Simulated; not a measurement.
# The vacancy V_O in AcClO (P4/nmm) at charge +2

Aim: the structure, spin and electronic states of V_O in AcClO (P4/nmm) with charge +2. The model is a cell of 48 host atoms with 1 O taken out.

Method: plane-wave PAW DFT, PBEsol and HSE06; relaxation and single points of a defect supercell at fixed charge in a uniform background.

### Step 1. The starting structure

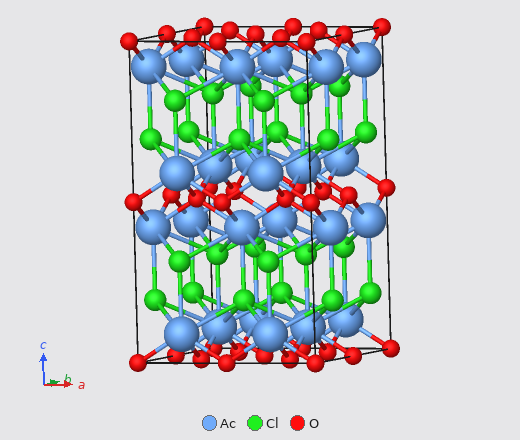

Start, viewed slightly off an axis; actinium blue, chlorine green, oxygen red. Some periodic images of atoms are drawn too.

The cell holds 47 atoms: 16 Ac, 16 Cl and 15 O. Its edges and angles: a = 8.418 Å, b = 8.418 Å, c = 14.076 Å, α = 90.0°, β = 90.0°, γ = 90.0°. It derives from AcClO (space group P4/nmm). Nearest the centre at fractional (0.500, 0.500, 0.500): Ac25 at 2.45 Å, Ac37 at 2.45 Å, Ac44 at 2.45 Å, Ac20 at 2.45 Å, O36 at 2.98 Å, O47 at 2.98 Å, O12 at 2.98 Å, O24 at 2.98 Å. The cell carries charge +2.

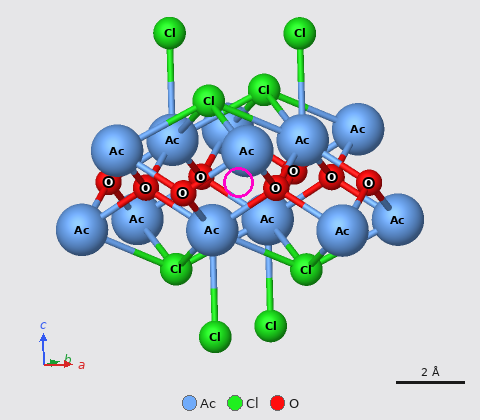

The atoms within 5 Å of the centre. A ring marks the centre wherever it is empty.

Structure file:

```xyz
47
Lattice="8.4178 0.0000 0.0000 0.0000 8.4178 0.0000 0.0000 0.0000 14.0759" Properties=species:S:1:pos:R:3 pbc="T T T"
Ac    0.0000    2.1044    5.7742
Ac    2.1044    0.0000    1.2638
Cl    2.1044    0.0000    4.4442
Cl    0.0000    2.1044    2.5938
O     0.0000    0.0000    0.0000
O     2.1044    2.1044    0.0000
Ac    0.0000    2.1044   12.8121
Ac    2.1044    0.0000    8.3017
Cl    2.1044    0.0000   11.4822
Cl    0.0000    2.1044    9.6317
O     0.0000    0.0000    7.0380
O     2.1044    2.1044    7.0380
Ac    0.0000    6.3133    5.7742
Ac    2.1044    4.2089    1.2638
Cl    2.1044    4.2089    4.4442
Cl    0.0000    6.3133    2.5938
O     0.0000    4.2089    0.0000
O     2.1044    6.3133    0.0000
Ac    0.0000    6.3133   12.8121
Ac    2.1044    4.2089    8.3017
Cl    2.1044    4.2089   11.4822
Cl    0.0000    6.3133    9.6317
O     0.0000    4.2089    7.0380
O     2.1044    6.3133    7.0380
Ac    4.2089    2.1044    5.7742
Ac    6.3133    0.0000    1.2638
Cl    6.3133    0.0000    4.4442
Cl    4.2089    2.1044    2.5938
O     4.2089    0.0000    0.0000
O     6.3133    2.1044    0.0000
Ac    4.2089    2.1044   12.8121
Ac    6.3133    0.0000    8.3017
Cl    6.3133    0.0000   11.4822
Cl    4.2089    2.1044    9.6317
O     4.2089    0.0000    7.0380
O     6.3133    2.1044    7.0380
Ac    4.2089    6.3133    5.7742
Ac    6.3133    4.2089    1.2638
Cl    6.3133    4.2089    4.4442
Cl    4.2089    6.3133    2.5938
O     4.2089    4.2089    0.0000
O     6.3133    6.3133    0.0000
Ac    4.2089    6.3133   12.8121
Ac    6.3133    4.2089    8.3017
Cl    6.3133    4.2089   11.4822
Cl    4.2089    6.3133    9.6317
O     6.3133    6.3133    7.0380
```

Screening for the image-charge correction: ε∞ = (4.22, 4.22, 4.09), ε0 = (15.22, 15.22, 10.58), computed on the host (DFPT, PBEsol).

The cell's shortest repeat is 8.4 Å.

### Step 2. Relaxation, PBEsol

Random displacements of about 0.05 Å break the site symmetry at the start, so that the relaxation can reach a distorted minimum if there is one. Forces are taken at one point at (¼, ¼, ¼). The cell holds 2 electrons fewer than the neutral one, with a uniform background that keeps it neutral on the whole.

qp2.relax/input.yaml reads:

```yaml
crystal:
  lattice:
    - [4.20889852, 0.0, 0.0]
    - [0.0, 4.20889852, 0.0]
    - [0.0, 0.0, 7.03795424]
  atoms:
    - { symbol: Ac, position: [0.0, 0.5, 0.820434] }
    - { symbol: Ac, position: [0.5, 0.0, 0.179566] }
    - { symbol: Cl, position: [0.5, 0.0, 0.631462] }
    - { symbol: Cl, position: [0.0, 0.5, 0.368538] }
    - { symbol: O, position: [0.0, 0.0, 0.0] }
    - { symbol: O, position: [0.5, 0.5, 0.0] }
  supercell: [2, 2, 2]
  defects: [{ vacancy: 46 }]
total_charge: 2
basis:
  ecutwfc: 420
  xc_grid: 2
hamiltonian:
  xc: pbesol
  pseudopotentials:
    kind: paw
    paw: { Cl: "soft_1/Cl.paw", O: "soft_1/O.paw" }
    xc_functional: pbe
kpoints:
  mp_grid: { grid: [1, 1, 1], shift: [0.25, 0.25, 0.25] }
scf:
  occupations: { method: fixed }
  max_iter: 80
output:
  forces: true
  charged_corrections:
    epsilon: [4.22, 4.22, 4.09]
    static_epsilon: [15.22, 15.22, 10.58]
    defect_position: [0.5, 0.5, 0.5]
relax:
  f_tol: 0.02
  max_steps: 60
  random_displacement: { amplitude: 0.05, seed: 858 }
checkpoint:
  write: "../qp2.relax.run"
  compress: false
  write_wavefunctions: true
  write_every: 100000
```

Run with:

```sh
> dft run input.yaml --threads 4 --pin off --max-ram 17899MiB --backend cpu --events-out ev --progress --plain --runs-dir out
```

Numbers of over 12 decimals in the logs are rounded to 6 here.

The log of the run:

```text
[... repeated set-up lines and file paths are left out, and long positions are rounded to six places ...]
Warning: basis.ecutwfc = 420 eV is below the records' recommended 590 eV, and the density's cutoff is lower with it unless basis.ecutrho_ratio is high enough to keep the records' density cutoff: compare with a run at a higher cutoff
Engine: dft, aarch64-unknown-linux-gnu
Pseudopotentials: kind: paw
Pseudopotential: Ac, paw, valence charge 21, recommended cutoff 590 eV (normal), Ac.paw
Pseudopotential: Cl, paw, valence charge 7, recommended cutoff 420 eV (normal), soft_1/Cl.paw
Pseudopotential: O, paw, valence charge 6, recommended cutoff 420 eV (normal), soft_1/O.paw
Functional definition: PBEsol
  exchange = pbesol_x
  correlation = pbesol_c
Crystal: 47 atoms, lattice volume = 997.409 Å³
Basis set: ecut = 420 eV, 19475 PW (Γ), exchange–correlation on 128×128×216 points (8 copies of the dense FFT grid, shifted against one another)
Bands: 322, of which v1, the nominal top of the filled ones, is band 268 counted from 1 (267 counted from 0)
Symmetry: 1 space group operations
k-points: 1
Non-local potential: Ac, projectors of the file, l = 0: 3, l = 1: 3, l = 2: 3, l = 3: 3
Non-local potential: Cl, projectors of the file, l = 0: 2, l = 1: 2, l = 2: 1
Non-local potential: O, projectors of the file, l = 0: 2, l = 1: 2, l = 2: 1
PAW form: soft (Blöchl's): semilocal exchange-correlation on the pseudo side does not see the compensation charge
PAW frozen core: Ac, regenerated for the run's functional, and the local potential with it (the file was generated under x = pbe(κ = 0.804, μ = 0.219515), c = pbe(β = 0.066725))
PAW frozen core: Cl, regenerated for the run's functional, and the local potential with it (the file was generated under x = pbe(κ = 0.804, μ = 0.219515), c = pbe(β = 0.066725))
PAW frozen core: O, regenerated for the run's functional, and the local potential with it (the file was generated under x = pbe(κ = 0.804, μ = 0.219515), c = pbe(β = 0.066725))
PAW one-centre angular grid: Ac, 590 points (default); XC on 64 Gauss nodes
PAW one-centre angular grid: Cl, 110 points (default); XC on 64 Gauss nodes
PAW one-centre angular grid: O, 110 points (default); XC on 64 Gauss nodes
Initial density: superposition of atomic densities (chi_scale 0.1, normalization cell, long waves kept (reshape's long-wave potential 0.43 eV rms))
Initial wavefunctions: pseudopotential atomic-orbital guess
Functional: x = pbesol(κ = 0.804, μ = 0.123457), c = pbesol(β = 0.046)
SCF iter   1: F=—  HF=-279302.558494 eV  |F-HF|=—  |Δ(HF+E_count)|=         —  Δρ=8.19e-2  dr2=2.06e2  ethr=3.10e-3  ⟨swp⟩=7.0  Hψ=990  notcnv=0  defer=51
preconditioner: auto → Resta (q_TF=auto, 2.460 Å⁻¹)  ε∞=4.1  [insulator: Δε(μ)=0.154 eV  Ē_g=12.465 eV  n_scr=262 (ndim 8)  ℏωp=21.8 eV  f_vac=0.006  ε∞_Penn≈4.1]
SCF iter   2: F=—  HF=-279259.249136 eV  |F-HF|=—  |Δ(HF+E_count)|=    4.33e1  Δρ=2.84e-2  dr2=2.29e1  ethr=3.10e-3  ⟨swp⟩=6.0  Hψ=690  notcnv=0  defer=51
SCF iter   3: F=—  HF=-279252.592065 eV  |F-HF|=—  |Δ(HF+E_count)|=    6.66e0  Δρ=1.63e-2  dr2=5.71e0  ethr=3.10e-3  ⟨swp⟩=4.0  Hψ=553  notcnv=0  defer=50
SCF iter   4: F=—  HF=-279250.569902 eV  |F-HF|=—  |Δ(HF+E_count)|=    2.02e0  Δρ=8.36e-3  dr2=7.95e-1  ethr=1.07e-3  ⟨swp⟩=3.0  Hψ=429  notcnv=0  defer=52
SCF iter   5: F=—  HF=-279250.465226 eV  |F-HF|=—  |Δ(HF+E_count)|=   1.05e-1  Δρ=4.70e-3  dr2=1.89e-1  ethr=1.48e-4  ⟨swp⟩=3.0  Hψ=526  notcnv=0  defer=52
SCF iter   6: F=—  HF=-279250.449903 eV  |F-HF|=—  |Δ(HF+E_count)|=   1.53e-2  Δρ=1.04e-3  dr2=1.18e-2  ethr=3.52e-5  ⟨swp⟩=3.0  Hψ=439  notcnv=0  defer=52
SCF iter   7: F=—  HF=-279250.454567 eV  |F-HF|=—  |Δ(HF+E_count)|=   4.66e-3  Δρ=4.16e-4  dr2=1.68e-3  ethr=2.19e-6  ⟨swp⟩=3.0  Hψ=442  notcnv=0  defer=52
SCF iter   8: F=—  HF=-279250.454683 eV  |F-HF|=—  |Δ(HF+E_count)|=   1.16e-4  Δρ=2.12e-4  dr2=4.68e-4  ethr=3.14e-7  ⟨swp⟩=2.0  Hψ=492  notcnv=0  defer=52
SCF iter   9: F=—  HF=-279250.454719 eV  |F-HF|=—  |Δ(HF+E_count)|=   3.58e-5  Δρ=4.68e-5  dr2=3.47e-5  ethr=8.74e-8  ⟨swp⟩=2.0  Hψ=440  notcnv=0  defer=52
SCF iter  10: F=-279250.454742 eV  HF=-279250.454744 eV  |F-HF|=1.86e-6  |Δ(HF+E_count)|=   2.54e-5  Δρ=2.25e-5  dr2=5.42e-6  ethr=1.87e-9  ⟨swp⟩=4.0  Hψ=1050  notcnv=0
SCF 1 converged in 10 iterations: F = -279250.454742 eV  dr2 = 5.42e-6
  greatest PAW one-centre occupation: 0.994 electrons in one spin orbital (limit 2), on the Ac atom at site 36 (counted from 0), in its partial waves of l = 2
relax step   1: F+E_penalty+E_count = -279250.45474223 eV  Δ(F+E_penalty+E_count) = +0.000e0 eV  max|allowed force component| = 2.603e0 eV/Å  Δτ_max = 0.0000 Å  (10 SCF iters, dr2 threshold 1.00e-5 eV, accepted)
[... the SCF cycles and remarks between the steps are left out from here to the last step ...]
relax step   2: F+E_penalty+E_count = -279252.41502387 eV  Δ(F+E_penalty+E_count) = -1.960e0 eV  max|allowed force component| = 4.001e-1 eV/Å  Δτ_max = 0.1991 Å  (7 SCF iters, dr2 threshold 1.00e-4 eV, accepted)
relax step   3: F+E_penalty+E_count = -279252.68743719 eV  Δ(F+E_penalty+E_count) = -2.724e-1 eV  max|allowed force component| = 2.446e-1 eV/Å  Δτ_max = 0.1882 Å  (7 SCF iters, dr2 threshold 1.00e-5 eV, accepted)
relax step   4: F+E_penalty+E_count = -279252.70927404 eV  Δ(F+E_penalty+E_count) = -2.184e-2 eV  max|allowed force component| = 4.845e-2 eV/Å  Δτ_max = 0.0346 Å  (6 SCF iters, dr2 threshold 3.74e-6 eV, accepted)
SCF iter   1: F=—  HF=-279252.710671 eV  |F-HF|=—  |Δ(HF+E_count)|=         —  Δρ=3.05e-4  dr2=9.28e-4  ethr=1.43e-6  ⟨swp⟩=6.0  Hψ=800  notcnv=0  defer=52
SCF iter   2: F=—  HF=-279252.710506 eV  |F-HF|=—  |Δ(HF+E_count)|=   1.65e-4  Δρ=1.45e-4  dr2=1.46e-4  ethr=1.73e-7  ⟨swp⟩=2.0  Hψ=620  notcnv=0  defer=52
SCF iter   3: F=—  HF=-279252.710472 eV  |F-HF|=—  |Δ(HF+E_count)|=   3.49e-5  Δρ=7.35e-5  dr2=4.12e-5  ethr=2.72e-8  ⟨swp⟩=2.0  Hψ=538  notcnv=0  defer=51
SCF iter   4: F=—  HF=-279252.710234 eV  |F-HF|=—  |Δ(HF+E_count)|=   2.37e-4  Δρ=1.75e-5  dr2=1.90e-6  ethr=7.69e-9  ⟨swp⟩=2.0  Hψ=444  notcnv=0  defer=46
SCF iter   5: F=—  HF=-279252.710234 eV  |F-HF|=—  |Δ(HF+E_count)|=   1.52e-7  Δρ=4.26e-6  dr2=1.64e-7  ethr=3.54e-10  ⟨swp⟩=2.0  Hψ=538  notcnv=0  defer=46
SCF iter   6: F=-279252.710234 eV  HF=-279252.710234 eV  |F-HF|=4.94e-8  |Δ(HF+E_count)|=   2.63e-8  Δρ=3.09e-6  dr2=7.89e-8  ethr=1.87e-11  ⟨swp⟩=4.0  Hψ=954  notcnv=0
SCF 5 converged in 6 iterations: F = -279252.710234 eV  dr2 = 7.89e-8
relax step   5: F+E_penalty+E_count = -279252.71023444 eV  Δ(F+E_penalty+E_count) = -9.604e-4 eV  max|allowed force component| = 4.945e-3 eV/Å  Δτ_max = 0.0069 Å  (6 SCF iters, accepted)
NSCF: frozen V_eff on 1 k-points
the band table was solved once a step of the walk had ended and its energy, with any forces and stress, was formed, with the checks that follow a solve (1555 applications of the Hamiltonian). They found nothing against the state; [...]
SCF converged after 6 iterations
Free energy (F): -279252.710234 eV
Harris-Foulkes:  -279252.710234 eV  (|F-HF|=4.94e-8)
Internal energy: -279252.710234 eV  (E = F + TS)
E sigma→0 (E₀):  -279252.710234 eV
Fermi energy:    9.618053 eV
--- Per-component energies (eV) ---
  E_band       = -9664.734097
  E_kinetic    = 11348.381616
  E_local      = -66225.964821  (includes V_loc(G=0)·N_el)
  E_nonlocal   = 11452.634233
  E_hartree    = 24134.794423
  E_xc         = -12602.071826
  E_vxc        = -6823.687654  (∫ρ·V_xc dr)
  E_paw        = -196274.967488  (= ΣΔE_a)
  E_vpaw       = -7686.896570  (= ΣTr[D̂ρ^β])
  E_aug_tail   = 1.214862  (compensation charges beyond the density's cutoff)
  E_ewald      = -51092.320410
  E_core_change = 5.589176  (= ΣΔE_core)
  E_smearing   = -0.000000  (= −TS)
  E_closure    = -0.000000  (closes the sum)
  E_deformation_potential = 37.192003  (in the stress; not in F)
  Σ components = -279252.710234   (vs F -279252.710234, Δ=0.00e0)
--- Forces (eV/Å), atoms counted from 1 ---
  atom   1  Ac     0.00164197    -0.00311322     0.00260628
  atom   2  Ac    -0.00102953    -0.00014439    -0.00019381
  [... 9 atoms left out ...]
  atom  12  O      0.00194915     0.00235865    -0.00007484
  [... 2 atoms left out ...]
  atom  15  Cl     0.00108653    -0.00056585    -0.00494515
  [... 4 atoms left out ...]
  atom  20  Ac     0.00172402    -0.00073594     0.00407454
  [... 3 atoms left out ...]
  atom  24  O      0.00345998    -0.00330064     0.00008265
  atom  25  Ac    -0.00045063     0.00194615    -0.00484742
  [... 10 atoms left out ...]
  atom  36  O     -0.00316929     0.00292313     0.00025785
  atom  37  Ac     0.00053837    -0.00139101    -0.00382990
  [... 1 atom left out ...]
  atom  39  Cl    -0.00127672     0.00048843    -0.00446718
  [... 4 atoms left out ...]
  atom  44  Ac    -0.00178279     0.00023219     0.00398476
  [... 2 atoms left out ...]
  atom  47  O     -0.00176728    -0.00169298     0.00059639
  max |Σ_I F_I| component: 2.45e-6 eV/Å
--- Charged-cell corrections in eV (Makov–Payne, q = +2.000 e, ε = [15.220, 15.220, 10.580]) ---
  F (periodic)     = -279252.710234  (uncorrected; the corrections below are reported, never added to it)
  E_corr1          = +0.485291  (monopole, q²α_M/2ε̄L, of the cell on which ε is isotropic)
  F Makov-Payne    = -279252.224943  (F + E_corr1; no measured alignment; for a localised charge, not one spread in a band: unchecked)
  no potential alignment in this run, which stands beside a crystal: run the host's input off dft write-host-input, and read the two finished runs by dft place-levels (neither reads a slab, a wire or a sheet, whose cell leaves a vacuum)
--- Band table (eV) ---
  k-point 0: bands = ["-62.1317", "-62.1315", "-62.1313", "-62.1311", [... 314 left out ...] "16.5861", "16.6112", "16.6474", "16.6758"]
--- Relaxed structure (5 steps of the walk, 5 accepted, 0 SCFs on fresh bases) ---
  F+E_penalty+E_count = -279252.71023444 eV   max|allowed force component| = 4.945e-3 eV/Å
  atoms:
    - { symbol: Ac, position: [-0.000492, 0.251960, 0.411103] }
    - { symbol: Ac, position: [0.249692, -0.000468, 0.088782] }
    [... 9 atoms left out ...]
    - { symbol: O, position: [0.260608, 0.260625, 0.500069] }
    [... 2 atoms left out ...]
    - { symbol: Cl, position: [0.266398, 0.499414, 0.324796] }
    [... 4 atoms left out ...]
    - { symbol: Ac, position: [0.233825, 0.499538, 0.599581] }
    [... 3 atoms left out ...]
    - { symbol: O, position: [0.260308, 0.738691, 0.500061] }
    - { symbol: Ac, position: [0.499536, 0.233853, 0.400546] }
    [... 10 atoms left out ...]
    - { symbol: O, position: [0.738649, 0.260353, 0.500063] }
    - { symbol: Ac, position: [0.499462, 0.765174, 0.400530] }
    [... 1 atom left out ...]
    - { symbol: Cl, position: [0.732599, 0.499597, 0.324779] }
    [... 4 atoms left out ...]
    - { symbol: Ac, position: [0.765143, 0.499464, 0.599582] }
    [... 2 atoms left out ...]
    - { symbol: O, position: [0.738355, 0.738376, 0.500050] }
```

It took 1.7 min on 4 threads of Arm Neoverse V1, shared host; peak memory 2.7 GiB; 6.6 min of CPU time.

Step by step:

| step | energy less that of the first step (eV) | largest force component (eV/Å) |
| --- | --- | --- |
| 1 | 0.0000 | 2.6025 |
| 2 | -1.9603 | 0.4001 |
| 3 | -2.2327 | 0.2446 |
| 4 | -2.2545 | 0.0484 |
| 5 | -2.2555 | 0.0049 |

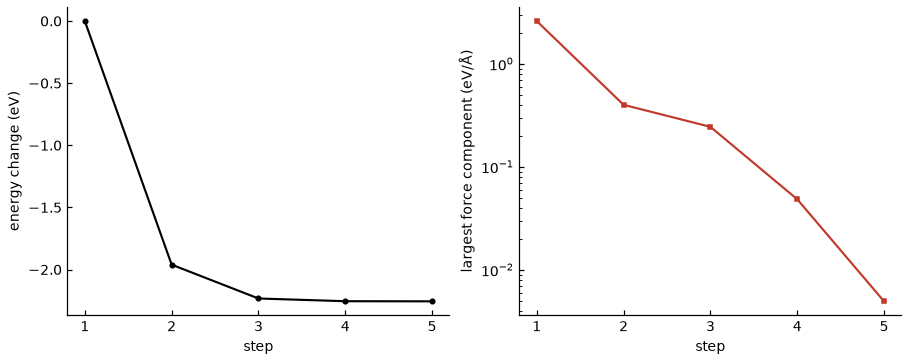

Energy and largest force along the relaxation.

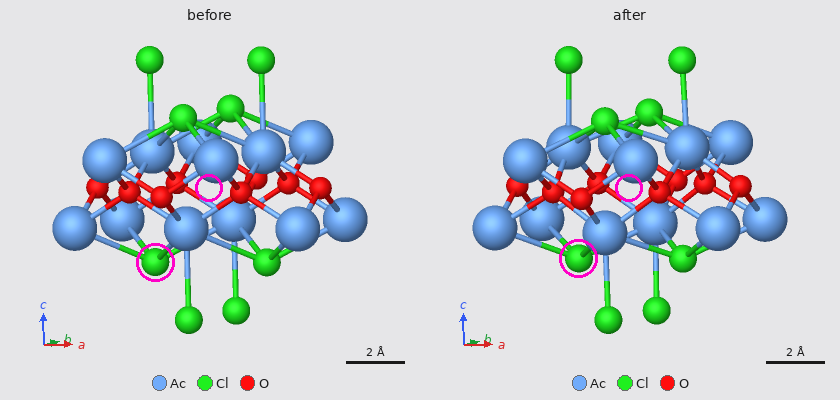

Before and after: the atoms that start within 5 Å of the centre. Cl15, which moves most, is ringed if it is among them. A ring with no atom in it marks the empty centre.

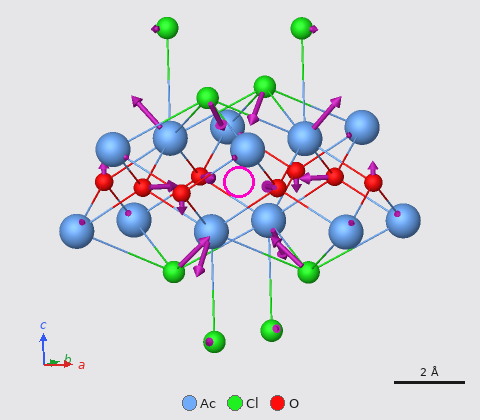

Displacements in the relaxation from the typed sites near the centre, exaggerated, the mean shift taken out; the longest in the cell stands for 0.19 Å. A ring marks the centre wherever it is empty.

The atoms that moved most (Å, from the sites as typed, ahead of the random displacement, the mean shift of all atoms taken out):

| atom | dx | dy | dz | length |
| --- | --- | --- | --- | --- |
| Cl15 | 0.142 | -0.001 | 0.127 | 0.191 |
| Cl46 | 0.001 | -0.142 | -0.127 | 0.190 |
| Cl39 | -0.142 | 0.001 | 0.127 | 0.190 |
| Cl34 | -0.001 | 0.142 | -0.127 | 0.190 |
| Ac37 | 0.000 | 0.132 | -0.137 | 0.190 |
| Ac20 | -0.132 | 0.000 | 0.137 | 0.190 |
| Ac44 | 0.132 | 0.000 | 0.137 | 0.190 |
| Ac25 | 0.000 | -0.132 | -0.137 | 0.190 |

The largest force component ends at 0.0049 eV/Å, within the tolerance of 0.02 eV/Å. The energy fell by 2.26 eV, counted from the randomly displaced start.

The atoms nearest to the centre after the run:

| atom | distance (Å) |
| --- | --- |
| Ac37 | 2.635 |
| Ac44 | 2.636 |
| Ac25 | 2.642 |
| Ac20 | 2.643 |
| O47 | 2.838 |
| O36 | 2.847 |
| O24 | 2.847 |
| O12 | 2.850 |

(Continued in part 2 of 2.)

[Logs are printed without paths, hosts, clocks, repeated set-up lines and the standing remarks that a program may print on its own settings, such as how far it seeks lower states.]

[Hosts, paths, dates, database ids (printed as entryN), source tags and the programs' standing remarks are cut or masked in the printed files.]

[A defect's name tells the site on which it was built; relaxed atoms can leave that site.]

[For some hosts the program warned that the k-mesh of the response run may be too coarse for force constants and the static dielectric constant; such warnings are not shown here.]
